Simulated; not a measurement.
## SrAl2S4 (Cccm): V_S (site 2), q = 0

How does the lattice of SrAl2S4 (Cccm) respond to V_S (site 2) at charge 0, and which states lie at the filling edge? The model is a cell of 56 host atoms with 1 S taken out.

Main program and level: unnamed code; plane-wave PAW DFT, PBEsol; relaxation and single points of a defect supercell.

## (1) The starting structure

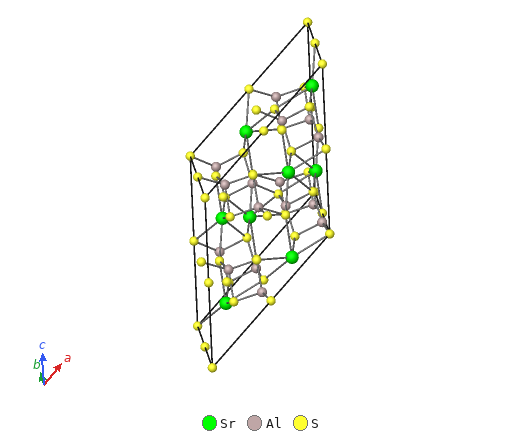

The starting structure, seen slightly off an axis (strontium green, aluminium light grey, sulfur yellow). Bonds to atoms that aren't drawn are left out. Some periodic images of atoms are drawn too.

The cell holds 55 atoms: 8 Sr, 16 Al and 31 S. Its edges and angles: a = 14.695 Å, b = 11.978 Å, c = 11.937 Å, α = 75.8°, β = 52.2°, γ = 52.0°. It derives from SrAl2S4 (space group Cccm). Nearest the centre at fractional (0.417, 0.417, 0.833): Al12 at 2.27 Å, Al14 at 2.27 Å, Sr6 at 3.11 Å, Sr8 at 3.11 Å, S48 at 3.44 Å, S52 at 3.45 Å, S49 at 3.45 Å, S30 at 3.75 Å.

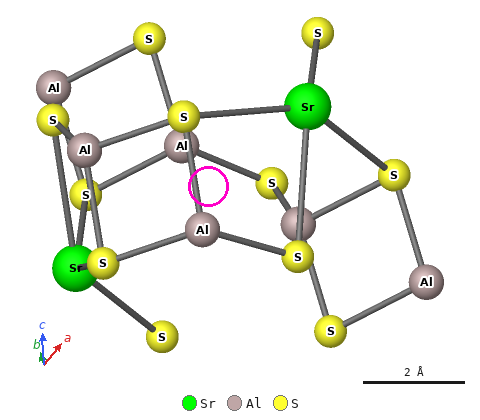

The atoms within 5 Å of the centre. A ring marks the centre wherever it is empty.

The host's dielectric constants go in as inputs: (5.15, 4.65, 4.64) for the electrons alone, (9.32, 8.46, 7.92) with the ions, from a response run on this crystal (DFPT, PBEsol) at that run's own cell.

The cell's shortest repeat is 11.8 Å.

## (2) Relaxation, PBEsol

Random displacements of about 0.05 Å break the site symmetry at the start, so that the relaxation can reach a distorted minimum if there is one. Forces are taken at one point at (¼, ¼, ¼).

q0.relax/input.yaml reads:

```yaml
crystal:
  lattice:
    - [0.0, 10.36681709, 10.41477452]
    - [5.91708563, 0.0, 10.41477452]
    - [5.91708563, 10.36681709, 0.0]
  atoms:
    - { symbol: Sr, position: [0.375, 0.875, 0.125] }
    - { symbol: Sr, position: [0.375, 0.875, 0.625] }
    - { symbol: Sr, position: [0.875, 0.375, 0.125] }
    - { symbol: Sr, position: [0.875, 0.375, 0.625] }
    - { symbol: Sr, position: [0.125, 0.625, 0.375] }
    - { symbol: Sr, position: [0.125, 0.625, 0.875] }
    - { symbol: Sr, position: [0.625, 0.125, 0.375] }
    - { symbol: Sr, position: [0.625, 0.125, 0.875] }
    - { symbol: Al, position: [0.11860939, 0.88139061, 0.11981368] }
    - { symbol: Al, position: [0.11860939, 0.88139061, 0.61981368] }
    - { symbol: Al, position: [0.61860939, 0.38139061, 0.11981368] }
    - { symbol: Al, position: [0.61860939, 0.38139061, 0.61981368] }
    - { symbol: Al, position: [0.38139061, 0.61860939, 0.38018632] }
    - { symbol: Al, position: [0.38139061, 0.61860939, 0.88018632] }
    - { symbol: Al, position: [0.88139061, 0.11860939, 0.38018632] }
    - { symbol: Al, position: [0.88139061, 0.11860939, 0.88018632] }
    - { symbol: Al, position: [0.36981368, 0.13018632, 0.36860939] }
    - { symbol: Al, position: [0.36981368, 0.13018632, 0.86860939] }
    - { symbol: Al, position: [0.86981368, 0.63018632, 0.36860939] }
    - { symbol: Al, position: [0.86981368, 0.63018632, 0.86860939] }
    - { symbol: Al, position: [0.13018632, 0.36981368, 0.13139061] }
    - { symbol: Al, position: [0.13018632, 0.36981368, 0.63139061] }
    - { symbol: Al, position: [0.63018632, 0.86981368, 0.13139061] }
    - { symbol: Al, position: [0.63018632, 0.86981368, 0.63139061] }
    - { symbol: S, position: [0.32363615, 0.67636385, 0.09106717] }
    - { symbol: S, position: [0.32363615, 0.67636385, 0.59106717] }
    - { symbol: S, position: [0.82363615, 0.17636385, 0.09106717] }
    - { symbol: S, position: [0.82363615, 0.17636385, 0.59106717] }
    - { symbol: S, position: [0.17636385, 0.82363615, 0.40893283] }
    - { symbol: S, position: [0.17636385, 0.82363615, 0.90893283] }
    - { symbol: S, position: [0.67636385, 0.32363615, 0.40893283] }
    - { symbol: S, position: [0.67636385, 0.32363615, 0.90893283] }
    - { symbol: S, position: [0.34106717, 0.15893283, 0.07363615] }
    - { symbol: S, position: [0.34106717, 0.15893283, 0.57363615] }
    - { symbol: S, position: [0.84106717, 0.65893283, 0.07363615] }
    - { symbol: S, position: [0.84106717, 0.65893283, 0.57363615] }
    - { symbol: S, position: [0.15893283, 0.34106717, 0.42636385] }
    - { symbol: S, position: [0.15893283, 0.34106717, 0.92636385] }
    - { symbol: S, position: [0.65893283, 0.84106717, 0.42636385] }
    - { symbol: S, position: [0.65893283, 0.84106717, 0.92636385] }
    - { symbol: S, position: [0.41743096, 0.91743096, 0.33256904] }
    - { symbol: S, position: [0.41743096, 0.91743096, 0.83256904] }
    - { symbol: S, position: [0.91743096, 0.41743096, 0.33256904] }
    - { symbol: S, position: [0.91743096, 0.41743096, 0.83256904] }
    - { symbol: S, position: [0.08256904, 0.08256904, 0.16743096] }
    - { symbol: S, position: [0.08256904, 0.08256904, 0.66743096] }
    - { symbol: S, position: [0.58256904, 0.58256904, 0.16743096] }
    - { symbol: S, position: [0.58256904, 0.58256904, 0.66743096] }
    - { symbol: S, position: [0.08256904, 0.58256904, 0.16743096] }
    - { symbol: S, position: [0.08256904, 0.58256904, 0.66743096] }
    - { symbol: S, position: [0.58256904, 0.08256904, 0.16743096] }
    - { symbol: S, position: [0.58256904, 0.08256904, 0.66743096] }
    - { symbol: S, position: [0.41743096, 0.41743096, 0.33256904] }
    - { symbol: S, position: [0.91743096, 0.91743096, 0.33256904] }
    - { symbol: S, position: [0.91743096, 0.91743096, 0.83256904] }
  host:
    repeats: [1, 1, 1]
    atoms:
      - { symbol: Sr, position: [0.375, 0.875, 0.125] }
      - { symbol: Sr, position: [0.375, 0.875, 0.625] }
      # ... 54 more atoms of the perfect host
basis:
  ecutwfc: 420
  xc_grid: 2
hamiltonian:
  xc: pbesol
kpoints:
  mp_grid: { grid: [1, 1, 1], shift: [0.25, 0.25, 0.25] }
scf:
  occupations: { method: fixed }
  max_iter: 80
output:
  forces: true
  charged_corrections:
    epsilon: [5.15, 4.65, 4.64]
    static_epsilon: [9.32, 8.46, 7.92]
    defect_position: [0.417431, 0.417431, 0.832569]
relax:
  f_tol: 0.02
  max_steps: 80
  random_displacement: { amplitude: 0.05, seed: 1853 }
checkpoint:
  write: "../q0.relax.run"
  compress: false
  write_wavefunctions: true
  write_every: 100000
```

Run with:

```bash
$ dft run input.yaml --threads 4 --pin off --max-ram 7536MiB --backend cpu --events-out ev --progress --plain --runs-dir out
```

Numbers of over 12 decimals in the logs are rounded to 6 here.

Log:

```text
[... repeated set-up lines and file paths are left out, and long positions are rounded to six places ...]
Engine: dft, aarch64-unknown-linux-gnu
Pseudopotentials: kind: paw
Pseudopotential: Sr, paw, valence charge 10, recommended cutoff 420 eV (normal), Sr.paw
Pseudopotential: Al, paw, valence charge 3, recommended cutoff 420 eV (normal), Al.paw
Pseudopotential: S, paw, valence charge 6, recommended cutoff 420 eV (normal), S.paw
Functional definition: PBEsol
  exchange = pbesol_x
  correlation = pbesol_c
Crystal: 55 atoms, lattice volume = 1277.713 Å³
Basis set: ecut = 420 eV, 24919 PW (Γ), exchange–correlation on 200×162×160 points (8 copies of the dense FFT grid, shifted against one another)
Bands: 212, of which v1, the nominal top of the filled ones, is band 157 counted from 1 (156 counted from 0)
Symmetry: 1 space group operations
k-points: 1
Non-local potential: Sr, projectors of the file, l = 0: 3, l = 1: 2, l = 2: 2
Non-local potential: Al, projectors of the file, l = 0: 2, l = 1: 2, l = 2: 1
Non-local potential: S, projectors of the file, l = 0: 2, l = 1: 2, l = 2: 2
PAW form: soft (Blöchl's): semilocal exchange-correlation on the pseudo side does not see the compensation charge
PAW frozen core: Sr, regenerated for the run's functional, and the local potential with it (the file was generated under x = pbe(κ = 0.804, μ = 0.219515), c = pbe(β = 0.066725))
PAW frozen core: Al, regenerated for the run's functional, and the local potential with it (the file was generated under x = pbe(κ = 0.804, μ = 0.219515), c = pbe(β = 0.066725))
PAW frozen core: S, regenerated for the run's functional, and the local potential with it (the file was generated under x = pbe(κ = 0.804, μ = 0.219515), c = pbe(β = 0.066725))
PAW one-centre angular grid: Sr, 110 points (default); XC on 64 Gauss nodes
PAW one-centre angular grid: Al, 110 points (default); XC on 64 Gauss nodes
PAW one-centre angular grid: S, 110 points (default); XC on 64 Gauss nodes
Initial density: superposition of atomic densities (neutral atoms: chi_scale 0, normalization atom), corrected by the library's trained network
Initial wavefunctions: pseudopotential atomic-orbital guess
Functional: x = pbesol(κ = 0.804, μ = 0.123457), c = pbesol(β = 0.046)
SCF iter   1: F=—  HF=-63840.418235 eV  |F-HF|=—  |Δ(HF+E_count)|=         —  Δρ=3.80e-3  dr2=3.50e-1  ethr=1.77e-3  ⟨swp⟩=9.0  Hψ=760  notcnv=0  defer=52
preconditioner: auto → Resta (q_TF=auto, 2.159 Å⁻¹)  ε∞=3.4  [insulator: Δε(μ)=1.941 eV  Ē_g=11.515 eV  n_scr=192 (ndim 8)  ℏωp=17.9 eV  f_vac=0.037  ε∞_Penn≈3.4]
SCF iter   2: F=—  HF=-63840.342116 eV  |F-HF|=—  |Δ(HF+E_count)|=   7.61e-2  Δρ=1.51e-3  dr2=5.15e-2  ethr=1.12e-4  ⟨swp⟩=3.0  Hψ=317  notcnv=0  defer=53
SCF iter   3: F=—  HF=-63840.335240 eV  |F-HF|=—  |Δ(HF+E_count)|=   6.88e-3  Δρ=4.56e-4  dr2=3.71e-3  ethr=1.64e-5  ⟨swp⟩=4.0  Hψ=265  notcnv=0  defer=53
SCF iter   4: F=—  HF=-63840.336578 eV  |F-HF|=—  |Δ(HF+E_count)|=   1.34e-3  Δρ=8.57e-5  dr2=1.69e-4  ethr=1.18e-6  ⟨swp⟩=3.0  Hψ=363  notcnv=0  defer=53
SCF iter   5: F=—  HF=-63840.336623 eV  |F-HF|=—  |Δ(HF+E_count)|=   4.42e-5  Δρ=3.14e-5  dr2=3.16e-5  ethr=5.39e-8  ⟨swp⟩=2.0  Hψ=258  notcnv=0  defer=53
SCF iter   6: F=-63840.336632 eV  HF=-63840.336631 eV  |F-HF|=1.21e-6  |Δ(HF+E_count)|=   8.09e-6  Δρ=9.52e-6  dr2=2.72e-6  ethr=3.18e-9  ⟨swp⟩=5.0  Hψ=680  notcnv=0
SCF 1 converged in 6 iterations: F = -63840.336632 eV  dr2 = 2.72e-6
  greatest PAW one-centre occupation: 0.986 electrons in one spin orbital (limit 2), on the Sr atom at site 3 (counted from 0), in its partial waves of l = 0
relax step   1: F+E_penalty+E_count = -63840.33663196 eV  Δ(F+E_penalty+E_count) = +0.000e0 eV  max|allowed force component| = 1.593e0 eV/Å  Δτ_max = 0.0000 Å  (6 SCF iters, dr2 threshold 1.00e-5 eV, accepted)
[... the SCF cycles and remarks between the steps are left out from here to the last step ...]
relax step   2: F+E_penalty+E_count = -63841.12858067 eV  Δ(F+E_penalty+E_count) = -7.919e-1 eV  max|allowed force component| = 5.479e-1 eV/Å  Δτ_max = 0.1986 Å  (5 SCF iters, dr2 threshold 1.00e-4 eV, accepted)
relax step   3: F+E_penalty+E_count = -63841.26809690 eV  Δ(F+E_penalty+E_count) = -1.395e-1 eV  max|allowed force component| = 1.415e-1 eV/Å  Δτ_max = 0.0996 Å  (5 SCF iters, dr2 threshold 1.88e-5 eV, accepted)
relax step   4: F+E_penalty+E_count = -63841.26530611 eV  Δ(F+E_penalty+E_count) = +2.791e-3 eV  max|allowed force component| = 1.547e-1 eV/Å  Δτ_max = 0.0718 Å  (6 SCF iters, dr2 threshold 1.34e-6 eV, rejected (line search))
relax step   5: F+E_penalty+E_count = -63841.28744570 eV  Δ(F+E_penalty+E_count) = -1.935e-2 eV  max|allowed force component| = 3.651e-2 eV/Å  Δτ_max = 0.0359 Å  (7 SCF iters, accepted)
SCF iter   1: F=—  HF=-63841.288107 eV  |F-HF|=—  |Δ(HF+E_count)|=         —  Δρ=3.39e-4  dr2=1.97e-3  ethr=4.61e-6  ⟨swp⟩=7.0  Hψ=549  notcnv=0  defer=53
SCF iter   2: F=—  HF=-63841.287644 eV  |F-HF|=—  |Δ(HF+E_count)|=   4.63e-4  Δρ=1.71e-4  dr2=3.84e-4  ethr=6.28e-7  ⟨swp⟩=2.0  Hψ=365  notcnv=0  defer=53
SCF iter   3: F=—  HF=-63841.287547 eV  |F-HF|=—  |Δ(HF+E_count)|=   9.68e-5  Δρ=3.47e-5  dr2=1.61e-5  ethr=1.22e-7  ⟨swp⟩=2.0  Hψ=315  notcnv=0  defer=52
SCF iter   4: F=—  HF=-63841.288557 eV  |F-HF|=—  |Δ(HF+E_count)|=   1.01e-3  Δρ=7.41e-6  dr2=1.22e-6  ethr=5.14e-9  ⟨swp⟩=2.0  Hψ=316  notcnv=0  defer=48
SCF iter   5: F=—  HF=-63841.288557 eV  |F-HF|=—  |Δ(HF+E_count)|=   9.53e-8  Δρ=2.50e-6  dr2=1.10e-7  ethr=3.87e-10  ⟨swp⟩=2.0  Hψ=245  notcnv=0  defer=48
SCF iter   6: F=-63841.288557 eV  HF=-63841.288557 eV  |F-HF|=3.36e-9  |Δ(HF+E_count)|=   6.26e-8  Δρ=8.28e-7  dr2=2.05e-8  ethr=3.18e-11  ⟨swp⟩=4.0  Hψ=679  notcnv=0
SCF 6 converged in 6 iterations: F = -63841.288557 eV  dr2 = 2.05e-8
relax step   6: F+E_penalty+E_count = -63841.28855713 eV  Δ(F+E_penalty+E_count) = -1.111e-3 eV  max|allowed force component| = 5.272e-3 eV/Å  Δτ_max = 0.0118 Å  (6 SCF iters, accepted)
NSCF: frozen V_eff on 1 k-points
the band table was solved once a step of the walk had ended and its energy, with any forces and stress, was formed, with the checks that follow a solve (1185 applications of the Hamiltonian). They found nothing against the state; [...]
SCF converged after 6 iterations
Free energy (F): -63841.288557 eV
Harris-Foulkes:  -63841.288557 eV  (|F-HF|=3.36e-9)
Internal energy: -63841.288557 eV  (E = F + TS)
E sigma→0 (E₀):  -63841.288557 eV
Fermi energy:    5.265727 eV
--- Per-component energies (eV) ---
  E_band       = -1021.556172
  E_kinetic    = 5669.198139
  E_local      = -10423.041689  (includes V_loc(G=0)·N_el)
  E_nonlocal   = 2673.532843
  E_hartree    = 3048.127797
  E_xc         = -5001.520456
  E_vxc        = -4490.650528  (∫ρ·V_xc dr)
  E_paw        = -46542.799544  (= ΣΔE_a)
  E_vpaw       = -546.850438  (= ΣTr[D̂ρ^β])
  E_aug_tail   = -0.000000  (compensation charges beyond the density's cutoff)
  E_ewald      = -13268.087079
  E_core_change = 3.301432  (= ΣΔE_core)
  E_smearing   = -0.000000  (= −TS)
  E_closure    = -0.000000  (closes the sum)
  Σ components = -63841.288557   (vs F -63841.288557, Δ=0.00e0)
--- Forces (eV/Å), atoms counted from 1 ---
  atom   1  Sr    -0.00107005     0.00058446     0.00144132
  atom   2  Sr    -0.00208727     0.00040017    -0.00001233
  [... 3 atoms left out ...]
  atom   6  Sr     0.00323644    -0.00190627    -0.00151480
  [... 1 atom left out ...]
  atom   8  Sr     0.00180951    -0.00442231    -0.00188507
  [... 3 atoms left out ...]
  atom  12  Al     0.00095561    -0.00161155     0.00080426
  [... 1 atom left out ...]
  atom  14  Al    -0.00527244     0.00065523     0.00122301
  [... 3 atoms left out ...]
  atom  18  Al     0.00077175    -0.00120564    -0.00474026
  [... 9 atoms left out ...]
  atom  28  S     -0.00082092    -0.00142846    -0.00065913
  [... 1 atom left out ...]
  atom  30  S     -0.00049854    -0.00199433    -0.00403778
  [... 17 atoms left out ...]
  atom  48  S      0.00209477    -0.00506511     0.00392578
  atom  49  S     -0.00019773     0.00128445     0.00214678
  [... 2 atoms left out ...]
  atom  52  S     -0.00128423     0.00416247     0.00014868
  [... 3 atoms left out ...]
  max |Σ_I F_I| component: 8.48e-6 eV/Å
--- Band table (eV) ---
  k-point 0: bands = ["-29.3348", "-29.3302", "-29.2668", "-29.2659", [... 204 left out ...] "10.4528", "10.4868", "10.5444", "10.5888"]
--- Relaxed structure (6 steps of the walk, 5 accepted, 0 SCFs on fresh bases) ---
  F+E_penalty+E_count = -63841.28855713 eV   max|allowed force component| = 5.272e-3 eV/Å
  atoms:
    - { symbol: Sr, position: [0.374574, 0.872967, 0.123624] }
    - { symbol: Sr, position: [0.376888, 0.871863, 0.625859] }
    [... 3 atoms left out ...]
    - { symbol: Sr, position: [0.117660, 0.631473, 0.878264] }
    [... 1 atom left out ...]
    - { symbol: Sr, position: [0.631795, 0.117408, 0.872285] }
    [... 3 atoms left out ...]
    - { symbol: Al, position: [0.600928, 0.391818, 0.638324] }
    [... 1 atom left out ...]
    - { symbol: Al, position: [0.391107, 0.601500, 0.869231] }
    [... 3 atoms left out ...]
    - { symbol: Al, position: [0.370319, 0.131125, 0.867970] }
    [... 9 atoms left out ...]
    - { symbol: S, position: [0.815431, 0.180930, 0.597553] }
    [... 1 atom left out ...]
    - { symbol: S, position: [0.179982, 0.815797, 0.906701] }
    [... 17 atoms left out ...]
    - { symbol: S, position: [0.586938, 0.588104, 0.663224] }
    - { symbol: S, position: [0.086248, 0.581991, 0.163654] }
    [... 2 atoms left out ...]
    - { symbol: S, position: [0.582595, 0.084891, 0.667859] }
    [... 3 atoms left out ...]
```

Elapsed: 70 s, on 4 threads of Arm Neoverse V1, shared host; peak memory 1.8 GiB.

The steps of the relaxation:

| step | energy less that of the first step (eV) | largest force component (eV/Å) |
| --- | --- | --- |
| 1 | 0.0000 | 1.5927 |
| 2 | -0.7919 | 0.5479 |
| 3 | -0.9315 | 0.1415 |
| 4 | -0.9287 | 0.1547 |
| 5 | -0.9508 | 0.0365 |
| 6 | -0.9519 | 0.0053 |

Relaxation step 4 was tried and not accepted.

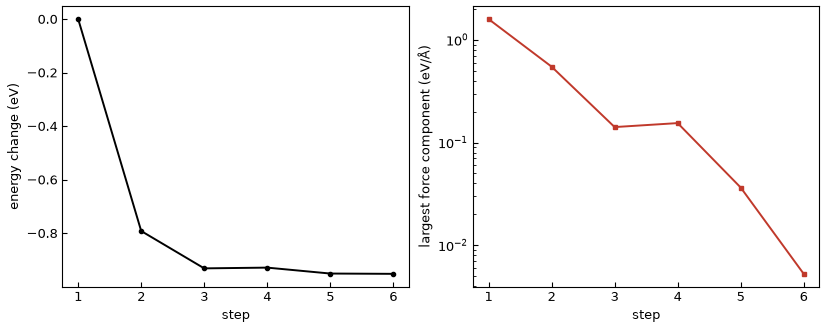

Energy and largest force along the relaxation.

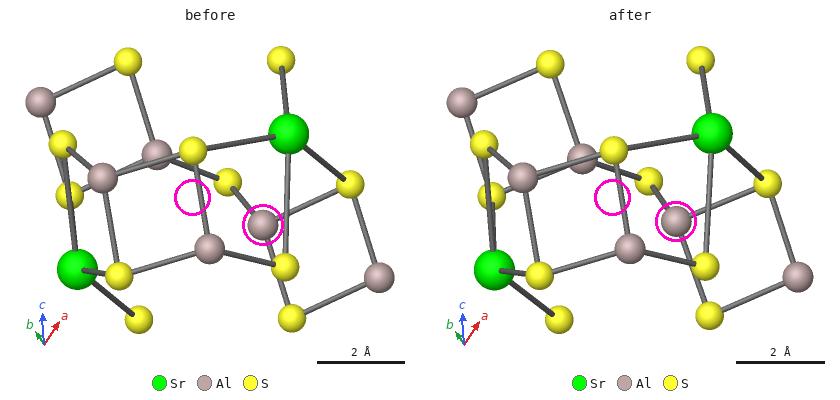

Before and after: the atoms that start within 5 Å of the centre. Al12, which moves most, is ringed if it is among them. A ring with no atom in it marks the empty centre.

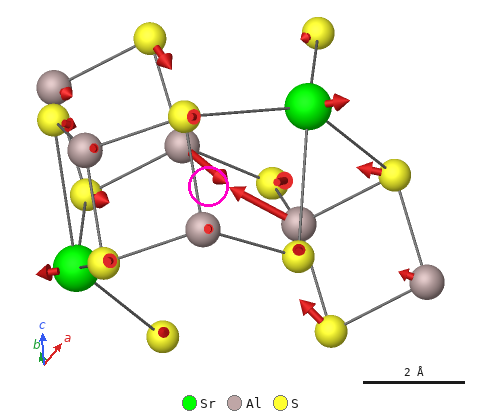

Displacements in the relaxation from the typed sites near the centre, exaggerated, the mean shift taken out; the longest in the cell stands for 0.18 Å. A ring marks the centre wherever it is empty.

The atoms that moved most (Å, from the sites as typed, ahead of the random displacement, the mean shift of all atoms taken out):

| atom | dx | dy | dz | length |
| --- | --- | --- | --- | --- |
| Al12 | 0.171 | 0.010 | -0.067 | 0.184 |
| Al14 | -0.166 | -0.012 | -0.069 | 0.180 |
| S48 | 0.008 | 0.003 | 0.111 | 0.112 |
| S25 | -0.082 | -0.027 | -0.034 | 0.093 |
| S31 | 0.083 | 0.030 | -0.020 | 0.091 |
| Sr8 | -0.061 | 0.044 | 0.000 | 0.075 |
| S28 | 0.065 | -0.017 | -0.030 | 0.074 |
| S30 | -0.060 | 0.016 | -0.036 | 0.072 |

The largest force component ends at 0.0053 eV/Å, within the tolerance of 0.02 eV/Å. The energy fell by 0.95 eV, counted from the randomly displaced start.

The atoms nearest to the centre after the run:

| atom | distance (Å) |
| --- | --- |
| Al12 | 2.100 |
| Al14 | 2.102 |
| Sr6 | 3.178 |
| Sr8 | 3.179 |
| S49 | 3.408 |
| S52 | 3.420 |
| S48 | 3.543 |
| S28 | 3.670 |
| S30 | 3.673 |

(Part 1 of 2 ends here.)

[Logs are printed without paths, hosts, clocks, repeated set-up lines and the standing remarks that a program may print on its own settings, such as how far it seeks lower states.]

[Hosts, paths, dates, database ids (printed as entryN), source tags and the programs' standing remarks are cut or masked in the printed files.]

[A defect's name tells the site on which it was built; relaxed atoms can leave that site.]

[For some hosts the program warned that the k-mesh of the response run may be too coarse for force constants and the static dielectric constant; such warnings are not shown here.]
